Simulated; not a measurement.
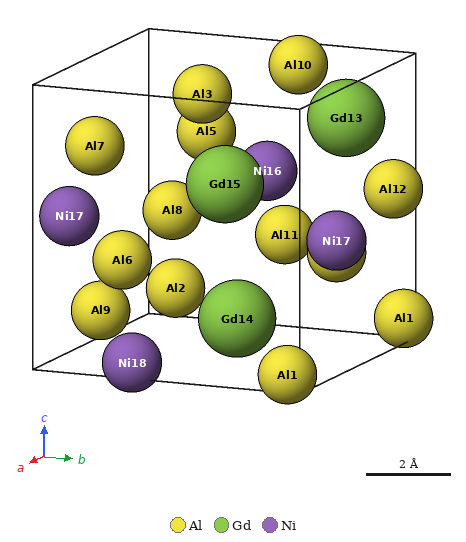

*The structure as given in the input (spheres-only view of the cell of the calculation, seen slightly off an axis; atoms are numbered from 1 in the order of the input). An atom can appear more than once, as a periodic image.*

## Geometry relaxation, with input and output: GdAl₄Ni (part 1 of 3)

- system: GdAl₄Ni (disordered cell, 18 atoms in the cell)
- method: DFT PBE, scalar-relativistic, plane waves, PAW, spin-polarised

The structure derives from a Materials Project entry. It belongs to a series of runs on one base structure; here: the quenched cell relaxed, volume free. Figures and captions count atoms from 1; the log counts them from 0 in places.

The input:
```yaml
crystal:
  lattice:
    - [6.9789860648, 0.0, 0.0]
    - [0.0, 6.9789860648, 0.0]
    - [0.0, 0.0, 6.9789860648]
  atoms:
    - { symbol: Al, position: [0.0076184597, 0.9573430253, 0.0661504237] }
    - { symbol: Al, position: [0.2712959152, 0.2179796043, 0.1613239502] }
    - { symbol: Al, position: [0.4634232564, 0.4020363732, 0.8968906309] }
    - { symbol: Al, position: [0.4156794413, 0.8837478055, 0.37173806] }
    - { symbol: Al, position: [0.1730353046, 0.2909924866, 0.6985102722] }
    - { symbol: Al, position: [0.8891536541, 0.2874555974, 0.3882248659] }
    - { symbol: Al, position: [0.8118995549, 0.1512199038, 0.7619472315] }
    - { symbol: Al, position: [0.4969715035, 0.3039683753, 0.4868948183] }
    - { symbol: Al, position: [0.6634545162, 0.1082181234, 0.1509868413] }
    - { symbol: Al, position: [0.1344233497, 0.6182798042, 0.9531021441] }
    - { symbol: Al, position: [0.1419313586, 0.5709645081, 0.3541600614] }
    - { symbol: Al, position: [0.0710326339, 0.9464921364, 0.532824813] }
    - { symbol: Gd, position: [0.4257806343, 0.9240754195, 0.8501819885], spin: 7.65 }
    - { symbol: Gd, position: [0.7361470534, 0.6509165554, 0.1833390383], spin: 7.65 }
    - { symbol: Gd, position: [0.771496207, 0.6204042632, 0.6595440558], spin: 7.65 }
    - { symbol: Ni, position: [0.3731355639, 0.6060694553, 0.6264504913] }
    - { symbol: Ni, position: [0.7172566847, 0.0145082023, 0.4846221379] }
    - { symbol: Ni, position: [0.9647032163, 0.3566357988, 0.0487341262] }
basis:
  ecutwfc: 420
kpoints:
  mp_grid: { grid: [1, 1, 1] }
hamiltonian:
  xc: pbe
scf:
  occupations: { method: gaussian, width: 0.05 }
  lower_state_search: "off"
output:
  forces: true
  stress: true
  eigenvalues: true
  populations: true
  hubbard: { sites: [{ species: Gd, l: f }] }
magnetization:
  spin_polarized: true
relax:
  adjacent_minimum: "off"
  f_tol: 0.05
  max_steps: 45
  cell: { stress_tol: 0.3, fix: [shape] }
```

Launch command:
```bash
dft run input.yaml --threads 8 --pin off --max-ram 14336MiB --backend cpu --events-out ev --progress --plain --runs-dir out
```

The program's output:
```
Gd: projections on atomic orbitals take those of the free atom [Kr 4d10] 4f7 5s2 5p6 5d1 6s2, of charge +0.00 (hamiltonian.pseudopotentials.projection_atoms); the dataset's partial waves leave at most 2.5e-4 of an orbital's norm unspanned inside its sphere
Engine: dft, aarch64-unknown-linux-gnu
Pseudopotentials: kind: paw
Pseudopotential: Al, paw, valence charge 3, recommended cutoff 420 eV (normal), Al.paw
Pseudopotential: Gd, paw, valence charge 18, recommended cutoff 420 eV (normal), Gd.paw
Pseudopotential: Ni, paw, valence charge 18, recommended cutoff 420 eV (normal), Ni.paw
Functional definition: PBE
  parameter kappa = 0.804
  parameter beta = 0.06672455060314922
  exchange = pbe_x(kappa = kappa, mu = beta*pi^2/3)
  correlation = pbe_c(beta = beta)
Crystal: 18 atoms, lattice volume = 339.920 Å³
Basis set: ecut = 420 eV, 6667 PW (Γ), exchange–correlation on 96×96×96 points (8 copies of the dense FFT grid, shifted against one another)
Bands: 102, of which v1, the nominal top of the filled ones, is band 72 counted from 1 (71 counted from 0)
Symmetry: 1 space group operations
Space group: P1 (ITA 1), of the structure as read, at distance tolerance 7.0e-5 Å
Magnetic group: BNS 1.1 (UNI 1), of the structure as read, at distance tolerance 7.0e-5 Å
k-points: 1
Non-local potential: Al, projectors of the file, l = 0: 2, l = 1: 2, l = 2: 1
Non-local potential: Gd, projectors of the file, l = 0: 3, l = 1: 2, l = 2: 2, l = 3: 3
Non-local potential: Ni, projectors of the file, l = 0: 3, l = 1: 2, l = 2: 3, l = 3: 1
PAW form: soft (Blöchl's): semilocal exchange-correlation on the pseudo side does not see the compensation charge
PAW one-centre angular grid: Al, 110 points (default); XC on 64 Gauss nodes
PAW one-centre angular grid: Gd, 590 points (default); XC on 64 Gauss nodes
PAW one-centre angular grid: Ni, 590 points (default); XC on 64 Gauss nodes
Initial density: superposition of atomic densities (chi_scale 0.1, normalization cell, long waves kept (reshape's long-wave potential 0.03 eV rms))
Starting moments: Σ|m| = 22.95 μB on 3 of 18 sites
Initial wavefunctions: pseudopotential atomic-orbital guess
Functional: x = pbe(κ = 0.804, μ = 0.2195149727645171), c = pbe(β = 0.06672455060314922)
SCF iter   1: F=—  HF=-51969.724212 eV  |F-HF|=—  |Δ(HF+E_count)|=         —  Δρ=1.44e-1 (↑1.17e-1 ↓1.44e-1)  dr2=1.28e1  dr2_m=5.21e1  M=22.000 μB ∫|m|=23.305 μB  β_m=1.00  ethr=3.10e-3  ⟨swp⟩=7.0  Hψ=887  notcnv=0  defer=1
preconditioner: auto → Resta (q_TF=auto, 2.364 Å⁻¹)  ε∞=11.1  [insulator: Δε(μ)=0.324 eV  Ē_g=6.499 eV  σ=0.050 eV  W_gap=1.00  n_scr=80 (ndim 8)  ℏωp=20.6 eV  f_vac=0.000  D(μ)=0.00/eV (n_scr^D=0)  ε∞_Penn≈11.1]
spin=Collinear: Resta preconditioning applied to the charge; magnetization (m = ρ↑ − ρ↓) channel mixes plain (no charge-response kernel on spin).
SCF iter   2: F=—  HF=-51960.778583 eV  |F-HF|=—  |Δ(HF+E_count)|=    8.95e0  Δρ=5.59e-2 (↑2.30e-2 ↓5.59e-2)  dr2=2.23e1  dr2_m=1.87e0  M=19.789 μB ∫|m|=20.466 μB  β_m=0.16  ethr=3.10e-3  ⟨swp⟩=3.0  Hψ=399  notcnv=0  defer=25
Mixer restart at iter 2: flushing history
preconditioner: auto → Kerker (q_TF=auto, 2.364 Å⁻¹)  [metal: Δε(μ)=0.045 eV  Ē_g=6.368 eV  σ=0.050 eV  W_gap=0.40  n_scr=80 (ndim 8)  ℏωp=20.6 eV  f_vac=0.000  D(μ)=42.19/eV (n_scr^D=618)]
spin=Collinear: Kerker preconditioning applied to the charge; magnetization (m = ρ↑ − ρ↓) channel mixes plain (no charge-response kernel on spin).
SCF iter   3: F=—  HF=-51965.607138 eV  |F-HF|=—  |Δ(HF+E_count)|=    4.83e0  Δρ=2.95e-2 (↑1.73e-2 ↓2.95e-2)  dr2=8.21e0  dr2_m=4.73e-1  M=21.993 μB ∫|m|=22.688 μB  β_m=0.32  ethr=3.10e-3  ⟨swp⟩=3.5  Hψ=372  notcnv=0  defer=30
Mixer restart at iter 3: flushing history
SCF iter   4: F=—  HF=-51966.949764 eV  |F-HF|=—  |Δ(HF+E_count)|=    1.34e0  Δρ=2.23e-2 (↑1.22e-2 ↓2.23e-2)  dr2=5.27e0  dr2_m=2.50e-1  M=21.986 μB ∫|m|=22.640 μB  β_m=0.17  ethr=3.10e-3  ⟨swp⟩=2.0  Hψ=265  notcnv=0  defer=30
Mixer restart at iter 4: flushing history
SCF iter   5: F=—  HF=-51969.871755 eV  |F-HF|=—  |Δ(HF+E_count)|=    2.92e0  Δρ=1.68e-2 (↑9.02e-3 ↓1.68e-2)  dr2=3.02e0  dr2_m=1.72e-1  M=21.977 μB ∫|m|=22.598 μB  β_m=1.00  ethr=3.10e-3  ⟨swp⟩=2.0  Hψ=284  notcnv=0  defer=30
SCF iter   6: F=—  HF=-51972.296098 eV  |F-HF|=—  |Δ(HF+E_count)|=    2.42e0  Δρ=1.21e-2 (↑1.20e-2 ↓1.21e-2)  dr2=2.63e0  dr2_m=5.54e-3  M=21.936 μB ∫|m|=22.496 μB  β_m=0.30  ethr=2.10e-3  ⟨swp⟩=2.5  Hψ=305  notcnv=0  defer=30
SCF iter   7: F=—  HF=-51973.853972 eV  |F-HF|=—  |Δ(HF+E_count)|=    1.56e0  Δρ=4.21e-3 (↑3.41e-3 ↓4.21e-3)  dr2=3.21e-1  dr2_m=3.62e-3  M=21.927 μB ∫|m|=22.473 μB  β_m=0.30  ethr=1.83e-3  ⟨swp⟩=2.0  Hψ=250  notcnv=0  defer=30
SCF iter   8: F=—  HF=-51974.696311 eV  |F-HF|=—  |Δ(HF+E_count)|=   8.42e-1  Δρ=3.68e-3 (↑3.45e-3 ↓3.68e-3)  dr2=1.12e-1  dr2_m=1.00e-2  M=21.976 μB ∫|m|=22.522 μB  β_m=0.30  ethr=2.23e-4  ⟨swp⟩=3.0  Hψ=379  notcnv=0  defer=30
SCF iter   9: F=—  HF=-51975.113000 eV  |F-HF|=—  |Δ(HF+E_count)|=   4.17e-1  Δρ=2.27e-3 (↑1.94e-3 ↓2.27e-3)  dr2=3.50e-2  dr2_m=6.93e-3  M=21.991 μB ∫|m|=22.541 μB  β_m=1.00  ethr=7.80e-5  ⟨swp⟩=2.0  Hψ=297  notcnv=0  defer=30
SCF iter  10: F=—  HF=-51975.308697 eV  |F-HF|=—  |Δ(HF+E_count)|=   1.96e-1  Δρ=1.63e-3 (↑1.39e-3 ↓1.63e-3)  dr2=3.08e-2  dr2_m=5.94e-4  M=21.991 μB ∫|m|=22.538 μB  β_m=0.30  ethr=2.43e-5  ⟨swp⟩=2.0  Hψ=319  notcnv=0  defer=30
SCF iter  11: F=—  HF=-51975.420368 eV  |F-HF|=—  |Δ(HF+E_count)|=   1.12e-1  Δρ=8.92e-4 (↑7.66e-4 ↓8.92e-4)  dr2=6.81e-3  dr2_m=4.21e-4  M=21.991 μB ∫|m|=22.534 μB  β_m=0.30  ethr=2.14e-5  ⟨swp⟩=3.0  Hψ=308  notcnv=0  defer=27
Mixer restart at iter 11: flushing history
spin-set hold released at iteration 11 (site moments contracting): the magnetisation degrees of freedom join the quasi-Newton model from the next iteration; the mixer history was flushed
SCF iter  12: F=—  HF=-51975.475729 eV  |F-HF|=—  |Δ(HF+E_count)|=   5.54e-2  Δρ=9.15e-4 (↑8.65e-4 ↓9.15e-4)  dr2=8.02e-3  dr2_m=3.20e-4  M=21.997 μB ∫|m|=22.549 μB  β_m=0.65  ethr=4.73e-6  ⟨swp⟩=2.0  Hψ=335  notcnv=0  defer=27
SCF iter  13: F=—  HF=-51975.647200 eV  |F-HF|=—  |Δ(HF+E_count)|=   1.71e-1  Δρ=1.26e-2 (↑1.14e-2 ↓1.26e-2)  dr2=1.59e0  dr2_m=4.36e-3  M=21.986 μB ∫|m|=22.520 μB  β_m=0.41  ethr=4.73e-6  ⟨swp⟩=3.0  Hψ=438  notcnv=0  defer=27  recentre
SCF iter  14: F=—  HF=-51975.533392 eV  |F-HF|=—  |Δ(HF+E_count)|=   1.14e-1  Δρ=1.00e-3 (↑1.00e-3 ↓8.63e-4)  dr2=9.85e-3  dr2_m=5.68e-5  M=21.999 μB ∫|m|=22.560 μB  β_m=0.35  ethr=4.73e-6  ⟨swp⟩=3.0  Hψ=452  notcnv=0  defer=27
SCF iter  15: F=—  HF=-51975.532707 eV  |F-HF|=—  |Δ(HF+E_count)|=   6.86e-4  Δρ=5.53e-4 (↑3.28e-4 ↓5.53e-4)  dr2=2.13e-3  dr2_m=6.62e-5  M=21.999 μB ∫|m|=22.560 μB  β_m=0.34  ethr=4.73e-6  ⟨swp⟩=2.0  Hψ=277  notcnv=0  defer=27
SCF iter  16: F=—  HF=-51975.532525 eV  |F-HF|=—  |Δ(HF+E_count)|=   1.82e-4  Δρ=2.07e-4 (↑2.07e-4 ↓1.51e-4)  dr2=3.78e-4  dr2_m=3.12e-5  M=21.999 μB ∫|m|=22.561 μB  β_m=0.42  ethr=1.48e-6  ⟨swp⟩=2.0  Hψ=211  notcnv=0  defer=27
SCF iter  17: F=—  HF=-51975.532465 eV  |F-HF|=—  |Δ(HF+E_count)|=   5.91e-5  Δρ=9.89e-5 (↑5.40e-5 ↓9.89e-5)  dr2=4.86e-5  dr2_m=1.18e-5  M=21.999 μB ∫|m|=22.561 μB  β_m=0.65  ethr=2.62e-7  ⟨swp⟩=2.0  Hψ=207  notcnv=0  defer=27
SCF iter  18: F=—  HF=-51975.532461 eV  |F-HF|=—  |Δ(HF+E_count)|=   4.79e-6  Δρ=7.50e-5 (↑2.36e-5 ↓7.50e-5)  dr2=2.53e-5  dr2_m=4.76e-6  M=21.999 μB ∫|m|=22.561 μB  β_m=0.82  ethr=3.38e-8  ⟨swp⟩=2.5  Hψ=276  notcnv=0  defer=27
SCF iter  19: F=—  HF=-51975.532468 eV  |F-HF|=—  |Δ(HF+E_count)|=   6.98e-6  Δρ=5.89e-5 (↑4.06e-5 ↓5.89e-5)  dr2=2.68e-5  dr2_m=7.97e-7  M=21.999 μB ∫|m|=22.561 μB  β_m=0.62  ethr=1.76e-8  ⟨swp⟩=2.0  Hψ=294  notcnv=0  defer=27
SCF iter  20: F=—  HF=-51975.532462 eV  |F-HF|=—  |Δ(HF+E_count)|=   5.22e-6  Δρ=5.22e-5 (↑5.22e-5 ↓5.08e-5)  dr2=2.80e-5  dr2_m=1.06e-7  M=21.999 μB ∫|m|=22.561 μB  β_m=0.50  ethr=1.76e-8  ⟨swp⟩=2.0  Hψ=295  notcnv=0  defer=27
SCF iter  21: F=—  HF=-51975.532461 eV  |F-HF|=—  |Δ(HF+E_count)|=   1.47e-6  Δρ=2.51e-5 (↑2.51e-5 ↓2.12e-5)  dr2=5.97e-6  dr2_m=6.43e-8  M=21.999 μB ∫|m|=22.561 μB  β_m=0.47  ethr=1.76e-8  ⟨swp⟩=2.0  Hψ=204  notcnv=0  defer=27
SCF iter  22: F=—  HF=-51975.532461 eV  |F-HF|=—  |Δ(HF+E_count)|=   2.67e-7  Δρ=1.26e-5 (↑1.25e-5 ↓1.26e-5)  dr2=1.76e-6  dr2_m=3.90e-8  M=21.999 μB ∫|m|=22.561 μB  β_m=0.41  ethr=4.14e-9  ⟨swp⟩=2.0  Hψ=218  notcnv=0  defer=27
SCF iter  23: F=—  HF=-51975.532461 eV  |F-HF|=—  |Δ(HF+E_count)|=   1.18e-7  Δρ=5.60e-6 (↑5.57e-6 ↓5.60e-6)  dr2=3.49e-7  dr2_m=1.83e-8  M=21.999 μB ∫|m|=22.561 μB  β_m=0.46  ethr=1.22e-9  ⟨swp⟩=2.0  Hψ=227  notcnv=0  defer=27
SCF iter  24: F=—  HF=-51975.532461 eV  |F-HF|=—  |Δ(HF+E_count)|=   1.26e-8  Δρ=5.25e-6 (↑5.25e-6 ↓4.52e-6)  dr2=2.61e-7  dr2_m=6.52e-9  M=21.999 μB ∫|m|=22.561 μB  β_m=0.47  ethr=2.42e-10  ⟨swp⟩=2.0  Hψ=244  notcnv=0  defer=27
SCF iter  25: F=—  HF=-51975.532461 eV  |F-HF|=—  |Δ(HF+E_count)|=   7.87e-9  Δρ=4.62e-6 (↑3.50e-6 ↓4.62e-6)  dr2=1.94e-7  dr2_m=1.54e-9  M=21.999 μB ∫|m|=22.561 μB  β_m=0.43  ethr=1.81e-10  ⟨swp⟩=2.0  Hψ=297  notcnv=0  defer=27
SCF iter  26: F=-51975.532461 eV  HF=-51975.532461 eV  |F-HF|=4.77e-8  |Δ(HF+E_count)|=   7.30e-9  Δρ=2.35e-6 (↑2.03e-6 ↓2.35e-6)  dr2=5.38e-8  dr2_m=3.10e-10  M=21.999 μB ∫|m|=22.561 μB  ethr=6.94e-11  ⟨swp⟩=12.0  Hψ=983  notcnv=0
SCF 1 converged in 26 iterations: F = -51975.532461 eV  dr2 = 5.38e-8
  greatest PAW one-centre occupation: 1.001 electrons in one spin orbital (limit 2), on the Ni atom at site 15 (counted from 0), in its partial waves of l = 1
relax step   1: F+E_penalty+E_count = -51975.53246057 eV  Δ(F+E_penalty+E_count) = +0.000e0 eV  max|allowed force component| = 1.320e0 eV/Å  Δτ_max = 0.0000 Å  P = -2.416 GPa  Ω = 339.920 Å³  fix = [alpha, beta, gamma, b/a, c/a]  reactions: b/a +1.128, c/a -2.478 GPa; alpha -2.227, beta +0.541, gamma -2.767 GPa/rad  (26 SCF iters, dr2 threshold 1.00e-7 eV, accepted)
Crystal: 18 atoms, lattice volume = 323.065 Å³
Basis set: ecut = 420 eV, 6355 PW (Γ), exchange–correlation on 96×96×96 points (8 copies of the dense FFT grid, shifted against one another)
Initial density: handed on by an earlier stage of this run
Starting moments: Σ|m| = 22.95 μB on 3 of 18 sites; this step starts from the density that it was given
Initial wavefunctions: those handed on with the density
iter 1 solved again at ethr=4.67e-4 eV; its pass at ethr=3.10e-3 eV (dr2=6.73e-1 eV) is discarded
```

Time and hardware: the PBE cell relaxation behind this (18 atoms in its input) took 13 s of wall time on 8 threads of Arm Neoverse V2, with a peak memory of 0.48 GiB. The host was shared, and the program was a development build.
